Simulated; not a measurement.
# Knight shifts in BW2

Wanted: spin susceptibility and spin part of the Knight shift of BW2, from the response to a Zeeman field.

Method: DFT, PBE, plane-wave PAW, default files (PAW set soft_2), collinear spin, scalar-relativistic.

## (1) The starting structure

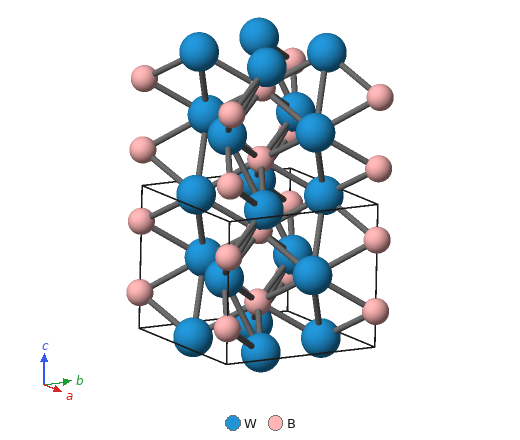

The cell as given, slightly off an axis (tungsten blue, boron pink). 1×1×2 cells are drawn. This picture shows the conventional cell, with its axes. Some periodic images of atoms are drawn too.

The cell is an entry of the Crystallography Open Database; it need not be the form that is stable at ambient conditions.

## (2) Applying a field to the spins

A field acting on the spins alone polarises the electrons at the Fermi level, and through exchange the cores. The spin density that this leaves at a nucleus gives the contact field (2μ₀/3) μB ρ_s, and its ratio to B is the isotropic contact shift K; the spin-dipolar anisotropy is not included. The field, 400 T, is far above laboratory fields so that the moment stands clear of numerical noise; it splits the spins by 46 meV, against a smearing of 70 meV. The net moment comes from states near the Fermi level, so the mesh must be dense.

File input.yaml:

```yaml
crystal:
  lattice:
    - [-2.784, 2.784, 2.372]
    - [2.784, -2.784, 2.372]
    - [2.784, 2.784, -2.372]
  atoms:
    - { symbol: W, position: [0.8308, 0.6692, 0.5] }
    - { symbol: W, position: [0.3308, 0.8308, 0.1616] }
    - { symbol: W, position: [0.1692, 0.3308, 0.5] }
    - { symbol: W, position: [0.6692, 0.1692, 0.8384] }
    - { symbol: B, position: [0.75, 0.75, 0.0] }
    - { symbol: B, position: [0.25, 0.25, 0.0] }
kpoints:
  mp_grid: { grid: [10, 10, 10] }
scf:
  lower_state_search: "off"
  occupations: { method: fermi_dirac, width: 0.07 }
  convergence: { dr2_threshold: 1.0e-10 }
hamiltonian:
  xc: pbe
output:
  efg: { contact_densities: true, quadrupole_moments_barn: { B: 0.04059 } }
  forces: false
  dos: { de: 0.02 }
  write_density: true
  write_potential: true
  elf: true
  volumetric_format: npy
magnetization:
  spin_polarized: true
  magnetic_field: 400
```

Started as:

```bash
> dft run input.yaml --threads 4 --pin off --max-ram 8192MiB --backend cpu --events-out ev --progress --plain --runs-dir out
```

Numbers of over 12 decimals in the logs are rounded to 6 here.

Output:

```text
[a pick of lines, long numbers rounded; other set-up, energy and force rows are left out]
Functional definition: PBE
Basis set: ecut = 420 eV, 1463 PW (Γ)
Symmetry: 16 space group operations
k-points: 102 of 1000
SCF iter   1: F=—  HF=-41854.886168 eV  |F-HF|=—  |Δ(HF+E_count)|=         —  Δρ=4.16e-2 (↑4.11e-2 ↓4.16e-2)  dr2=7.70e0  dr2_m=2.76e-4  M=0.076 μB ∫|m|=0.076 μB  β_m=1.00  ethr=3.10e-3  ⟨swp⟩=5.2  Hψ=36737  notcnv=0  defer=368
preconditioner: auto → Kerker (q_TF=auto, 2.652 Å⁻¹)  [metal: Δε(μ)=0.004 eV  Ē_g=8.692 eV  σ=0.070 eV  W_gap=0.01  n_scr=18 (ndim 8)  ℏωp=23.7 eV  f_vac=0.000  D(μ)=3.28/eV (n_scr^D=18)]
SCF iter   2: F=—  HF=-41853.590903 eV  |F-HF|=—  |Δ(HF+E_count)|=    1.30e0  Δρ=2.80e-2 (↑2.77e-2 ↓2.80e-2)  dr2=3.20e0  dr2_m=3.86e-5  M=0.099 μB ∫|m|=0.099 μB  β_m=1.00  ethr=3.10e-3  ⟨swp⟩=2.0  Hψ=12721  notcnv=0  defer=767
SCF iter   3: F=—  HF=-41849.583851 eV  |F-HF|=—  |Δ(HF+E_count)|=    4.01e0  Δρ=3.64e-2 (↑3.62e-2 ↓3.64e-2)  dr2=6.58e-2  dr2_m=8.65e-1  M=4.352 μB ∫|m|=4.352 μB  ethr=3.10e-3  ⟨swp⟩=2.9  Hψ=14145  notcnv=0  defer=763
SCF iter   4: F=—  HF=-41852.243759 eV  |F-HF|=—  |Δ(HF+E_count)|=         —  Δρ=2.80e-2 (↑2.80e-2 ↓2.62e-2)  dr2=6.23e-2  dr2_m=4.66e-1  M=1.147 μB ∫|m|=1.215 μB  β_m=0.30  ethr=1.06e-4  ⟨swp⟩=2.3  Hψ=18351  notcnv=0  defer=924
SCF iter   5: F=—  HF=-41852.430163 eV  |F-HF|=—  |Δ(HF+E_count)|=   1.86e-1  Δρ=2.16e-2 (↑2.16e-2 ↓2.01e-2)  dr2=3.82e-2  dr2_m=2.76e-1  M=0.935 μB ∫|m|=0.998 μB  β_m=0.30  ethr=1.00e-4  ⟨swp⟩=1.0  Hψ=8256  notcnv=0  defer=924
SCF iter   6: F=—  HF=-41852.543447 eV  |F-HF|=—  |Δ(HF+E_count)|=   1.13e-1  Δρ=1.56e-2 (↑1.56e-2 ↓1.55e-2)  dr2=4.27e-4  dr2_m=1.63e-1  M=0.763 μB ∫|m|=0.824 μB  β_m=0.30  ethr=6.16e-5  ⟨swp⟩=2.0  Hψ=14304  notcnv=0  defer=924
SCF iter   7: F=—  HF=-41852.609182 eV  |F-HF|=—  |Δ(HF+E_count)|=   6.57e-2  Δρ=1.21e-2 (↑1.21e-2 ↓1.21e-2)  dr2=1.83e-4  dr2_m=9.85e-2  M=0.629 μB ∫|m|=0.685 μB  β_m=0.30  ethr=6.89e-7  ⟨swp⟩=2.0  Hψ=14694  notcnv=0  defer=924
SCF iter   8: F=—  HF=-41852.649302 eV  |F-HF|=—  |Δ(HF+E_count)|=   4.01e-2  Δρ=9.42e-3 (↑9.41e-3 ↓9.42e-3)  dr2=4.60e-5  dr2_m=5.97e-2  M=0.525 μB ∫|m|=0.575 μB  β_m=0.30  ethr=2.95e-7  ⟨swp⟩=2.0  Hψ=14758  notcnv=0  defer=924
SCF iter   9: F=—  HF=-41852.673933 eV  |F-HF|=—  |Δ(HF+E_count)|=   2.46e-2  Δρ=7.36e-3 (↑7.35e-3 ↓7.36e-3)  dr2=4.93e-5  dr2_m=3.65e-2  M=0.443 μB ∫|m|=0.487 μB  β_m=0.61  ethr=7.41e-8  ⟨swp⟩=2.8  Hψ=15801  notcnv=0  defer=924
SCF iter  10: F=—  HF=-41852.714459 eV  |F-HF|=—  |Δ(HF+E_count)|=   4.05e-2  Δρ=8.75e-4 (↑8.53e-4 ↓8.75e-4)  dr2=4.38e-6  dr2_m=5.02e-4  M=0.157 μB ∫|m|=0.170 μB  β_m=0.82  ethr=7.41e-8  ⟨swp⟩=3.2  Hψ=20348  notcnv=0  defer=924
SCF iter  11: F=—  HF=-41852.715317 eV  |F-HF|=—  |Δ(HF+E_count)|=   8.58e-4  Δρ=2.41e-4 (↑2.37e-4 ↓2.41e-4)  dr2=2.59e-7  dr2_m=3.84e-5  M=0.122 μB ∫|m|=0.126 μB  β_m=0.91  ethr=7.07e-9  ⟨swp⟩=3.3  Hψ=19294  notcnv=0  defer=924
SCF iter  12: F=—  HF=-41852.715013 eV  |F-HF|=—  |Δ(HF+E_count)|=         —  Δρ=7.00e-4 (↑7.00e-4 ↓6.99e-4)  dr2=4.75e-8  dr2_m=3.30e-4  M=0.080 μB ∫|m|=0.080 μB  β_m=0.91  ethr=4.18e-10  ⟨swp⟩=6.3  Hψ=40920  notcnv=0  defer=512
SCF iter  13: F=—  HF=-41852.715335 eV  |F-HF|=—  |Δ(HF+E_count)|=   3.22e-4  Δρ=2.64e-4 (↑2.63e-4 ↓2.64e-4)  dr2=3.59e-9  dr2_m=4.67e-5  M=0.100 μB ∫|m|=0.100 μB  β_m=0.96  ethr=7.66e-11  ⟨swp⟩=4.1  Hψ=25382  notcnv=0  defer=512
SCF iter  14: F=—  HF=-41852.715400 eV  |F-HF|=—  |Δ(HF+E_count)|=   6.50e-5  Δρ=3.12e-5 (↑3.05e-5 ↓3.12e-5)  dr2=2.48e-9  dr2_m=6.40e-7  M=0.112 μB ∫|m|=0.112 μB  β_m=0.98  ethr=5.78e-12  ⟨swp⟩=5.1  Hψ=27165  notcnv=0  defer=512
SCF iter  15: F=—  HF=-41852.715401 eV  |F-HF|=—  |Δ(HF+E_count)|=   1.41e-6  Δρ=1.62e-6 (↑1.48e-6 ↓1.62e-6)  dr2=1.68e-10  dr2_m=1.60e-9  M=0.114 μB ∫|m|=0.114 μB  β_m=0.99  ethr=4.01e-12  ⟨swp⟩=4.0  Hψ=23555  notcnv=0  defer=512
SCF iter  16: F=-41852.715401 eV  HF=-41852.715401 eV  |F-HF|=1.46e-11  |Δ(HF+E_count)|=   3.06e-9  Δρ=1.63e-7 (↑1.51e-7 ↓1.63e-7)  dr2=1.23e-11  dr2_m=1.43e-11  M=0.114 μB ∫|m|=0.114 μB  β_m=0.99  ethr=1.00e-12  ⟨swp⟩=9.3  Hψ=31372  notcnv=0
SCF iter  17: F=-41852.715401 eV  HF=-41852.715401 eV  |F-HF|=1.46e-11  |Δ(HF+E_count)|=  1.46e-11  Δρ=3.63e-8 (↑3.63e-8 ↓3.25e-8)  dr2=8.58e-13  dr2_m=7.16e-13  M=0.114 μB ∫|m|=0.114 μB  ethr=1.00e-12  ⟨swp⟩=1.0  Hψ=18543  notcnv=0
SCF converged after 17 iterations
Magnetization: 0.1136 μB (31.0568 up, 30.9432 down)
Absolute magnetization: 0.1140 μB (∫|ρ↑−ρ↓|, with the PAW one-centre terms)
Per-site moments (μB) at R_I (Å): [(0.017419, 0.983684), (0.017419, 0.983684), (0.017419, 0.983684), (0.017419, 0.983684), (0.00146823, 0.97845), (0.00146823, 0.97845)]
Free energy (F): -41852.715401 eV
Fermi energy:    21.764376 eV
--- PAW observables at the nuclei: V_zz in 10²¹ V/m², potentials from the cell's mean, atoms counted from 1 ---
  atom   1  W  V_zz =   +14.279595   η = 0.9192   by run symmetry: allowed
            electrostatic potential = -14819.887519 V   contact ρ = 8822048.948767 e/Å³   contact ρ_s (e/Å³): all electrons -0.023472, valence -0.029483
  atom   2  W  V_zz =   +14.279595   η = 0.9192   by run symmetry: allowed
            electrostatic potential = -14819.887519 V   contact ρ = 8822048.948767 e/Å³   contact ρ_s (e/Å³): all electrons -0.023472, valence -0.029483
  atom   3  W  V_zz =   +14.279595   η = 0.9192   by run symmetry: allowed
            electrostatic potential = -14819.887519 V   contact ρ = 8822048.948767 e/Å³   contact ρ_s (e/Å³): all electrons -0.023472, valence -0.029483
  atom   4  W  V_zz =   +14.279595   η = 0.9192   by run symmetry: allowed
            electrostatic potential = -14819.887519 V   contact ρ = 8822048.948767 e/Å³   contact ρ_s (e/Å³): all electrons -0.023472, valence -0.029483
  atom   5  B  V_zz =    +1.115627   η = 0.0000   by run symmetry: allowed   C_q = +1.0949 MHz
            electrostatic potential = -342.308326 V   contact ρ = 486.576656 e/Å³   contact ρ_s (e/Å³): all electrons -0.006956, valence -0.006512
  atom   6  B  V_zz =    +1.115627   η = 0.0000   by run symmetry: allowed   C_q = +1.0949 MHz
            electrostatic potential = -342.308326 V   contact ρ = 486.576656 e/Å³   contact ρ_s (e/Å³): all electrons -0.006956, valence -0.006512
--- Band table (eV; the first three rows and the last of 204) ---
  k-point 0 ↑: bands = ["-52.3797", "-52.2945", "-52.2210", "-52.2210", "-16.9910", "-16.9530", "-16.9530", "-16.8748", "-16.8748", "-16.7483", "-16.7131", "-16.4399", "-16.3807", "-16.0726", "-16.0510", "-16.0510", "9.4406", "13.4206", "15.7427", "16.9918", "16.9918", "17.1365", "17.4046", "18.2091", "18.2091", "18.4600", "18.4600", "18.9698", "20.2548", "20.6567", "21.7249", "22.4857", "22.4857", "23.1672", "24.1437", "24.1437", "25.1378", "27.4080", "27.4080", "27.5647", "27.5692", "27.6980", "27.6980", "28.0569", "29.0781"]
  k-point 1 ↑: bands = ["-52.3766", "-52.2949", "-52.2236", "-52.2210", "-16.9952", "-16.9653", "-16.9531", "-16.8760", "-16.8757", "-16.7306", "-16.6849", "-16.4546", "-16.3644", "-16.0770", "-16.0758", "-16.0526", "9.5622", "13.4963", "15.4953", "16.5947", "17.3109", "17.4514", "17.4892", "17.8749", "18.2006", "18.3318", "18.4974", "18.9677", "20.3256", "20.6642", "21.7143", "22.1446", "22.2980", "23.5017", "24.1567", "24.4382", "25.2118", "27.0664", "27.2031", "27.2237", "27.2709", "27.7346", "27.8499", "28.4208", "29.1687"]
  k-point 2 ↑: bands = ["-52.3682", "-52.2960", "-52.2311", "-52.2211", "-16.9951", "-16.9919", "-16.9535", "-16.8742", "-16.8699", "-16.6919", "-16.6299", "-16.4936", "-16.3225", "-16.1445", "-16.0858", "-16.0577", "9.9097", "13.7156", "15.0687", "16.1586", "17.1069", "17.5881", "17.7037", "17.9618", "18.0397", "18.2560", "18.5983", "18.7504", "20.5142", "20.8336", "21.6624", "21.7031", "21.8208", "23.9466", "24.2512", "25.0578", "25.3909", "26.0817", "26.7789", "26.8294", "27.0041", "27.5535", "28.1832", "29.0737", "29.1241"]
  k-point 101 ↓: bands = ["-52.2391", "-52.2391", "-52.2155", "-52.1958", "-17.2025", "-16.9832", "-16.9351", "-16.7046", "-16.6676", "-16.6676", "-16.3594", "-16.3496", "-16.1532", "-16.1532", "-16.1017", "-16.1017", "12.7813", "13.8845", "14.6605", "14.6605", "16.3462", "16.6564", "16.6564", "17.9195", "18.3306", "19.2423", "19.8523", "19.8963", "19.8963", "19.9019", "20.7453", "21.8397", "21.8397", "21.9966", "23.2677", "24.3658", "24.3658", "25.3421", "25.4354", "25.4354", "26.2625", "28.0537", "28.7104", "30.6271", "30.6271"]
```

Run time: 24 s. Hardware: 4 threads of Arm Neoverse V1, shared host; peak memory 0.78 GiB; 91 s of CPU time.

The moment is 0.114 μB a cell, a spin susceptibility of 26.4 × 10⁻⁶ emu per mole of atoms. With 7.769 T for 1 e/Å³:

```csv
site,nucleus,contact shift (ppm),from valence states,rest (mostly cores)
W,183W,-456,-573,117
B,11B,-135,-126,-8.6
```

The split depends on the files: semicore shells that they treat as valence count in the first part.

## (3) Is the response linear?

The shift is a ratio that holds only while the moment grows in step with the field, so the field is doubled.

input.yaml: that of step 2 with these lines changed.

```diff
@@ -23,9 +23,4 @@
   forces: false
-  dos: { de: 0.02 }
-  write_density: true
-  write_potential: true
-  elf: true
-  volumetric_format: npy
 magnetization:
   spin_polarized: true
-  magnetic_field: 400
+  magnetic_field: 800
```

Output:

```text
[a pick of lines, long numbers rounded; other set-up, energy and force rows are left out]
[...]
Basis set: ecut = 420 eV, 1463 PW (Γ)
[... 1 set-up line as in the run before ...]
k-points: 102 of 1000
[...]
SCF converged after 15 iterations
Magnetization: 0.2257 μB (31.1128 up, 30.8872 down)
Absolute magnetization: 0.2265 μB (∫|ρ↑−ρ↓|, with the PAW one-centre terms)
Per-site moments (μB) at R_I (Å): [(0.034580, 0.983684), (0.034580, 0.983684), (0.034580, 0.983684), (0.034580, 0.983684), (0.00293663, 0.97845), (0.00293663, 0.97845)]
Free energy (F): -41852.719334 eV
Fermi energy:    21.763563 eV
[...]
atom   1  W  V_zz =   +14.242815   η = 0.9210   by run symmetry: allowed
[...]
atom   2  W  V_zz =   +14.242815   η = 0.9210   by run symmetry: allowed
[...]
atom   3  W  V_zz =   +14.242815   η = 0.9210   by run symmetry: allowed
[...]
atom   4  W  V_zz =   +14.242815   η = 0.9210   by run symmetry: allowed
[...]
atom   5  B  V_zz =    +1.115553   η = 0.0000   by run symmetry: allowed   C_q = +1.0949 MHz
[...]
atom   6  B  V_zz =    +1.115553   η = 0.0000   by run symmetry: allowed   C_q = +1.0949 MHz
[...]
```

Wall time 18 s (4 threads); peak memory 0.76 GiB; 66 s of CPU time.

The moment goes from 0.114 to 0.226 μB, a factor of 1.99, and the shift of W from -456 to -441 ppm. The response is linear on all sites, to 3 % of the larger of shift and valence part or 3 ppm; the largest move is +15 ppm, on W.

## (4) Other settings

Each row names what differs in the settings from the first run, the PAW files staying the same unless named (PBE, default files (PAW set soft_2), mesh 10×10×10, fermi dirac smearing of 0.07 eV, cutoff 420 eV, 400 T). Shifts in ppm; times on 4 threads of Arm Neoverse V1, shared host.

```csv
run,time,χ_s (10⁻⁶ emu/mol),W,B
first run,24 s,26.4,-456,-135
"r2SCAN, cutoff 500 eV",47 s,30.0,-200,-233
fermi dirac 0.1 eV,21 s,25.5,-340,-131
mesh 5×5×5,4.7 s,23.2,-903,-149
```

## (5) Results

| Quantity | Value |
| --- | --- |
| 183W contact shift | -456 ppm |
| 11B contact shift | -135 ppm |
| spin susceptibility | 26.4 × 10⁻⁶ emu per mole of atoms |

The spin part of the Knight shift is -456 ppm on W and -135 ppm on B in the first run. For its size, with shifts under 60 ppm counted as 60, W moves most with the settings. Widening the smearing to 0.1 eV changes the shift of W by +116 ppm. No row of the table has a finer mesh on this cell, so the value may still hold a sampling error; the coarser mesh 5×5×5 differs by -447 ppm on W. Another functional changes the shift of W by +256 ppm (r2SCAN, with its higher cutoff). Over the rows of this table on the first cell the shift spans -903 to -200 ppm on W and -233 to -131 ppm on B. 1 further run of this session (failed, refused or on trial settings) is not shown. The orbital shift is left out; on d- and f-block metals such as W it can be large. Spin-orbit coupling is missing.

[Logs are printed without paths, hosts, clocks, repeated set-up lines and the standing remarks that a program may print on its own settings, such as how far it seeks lower states.]

[Hosts, paths, dates, database ids (printed as entryN), source tags and the programs' standing remarks are cut or masked in the printed files.]
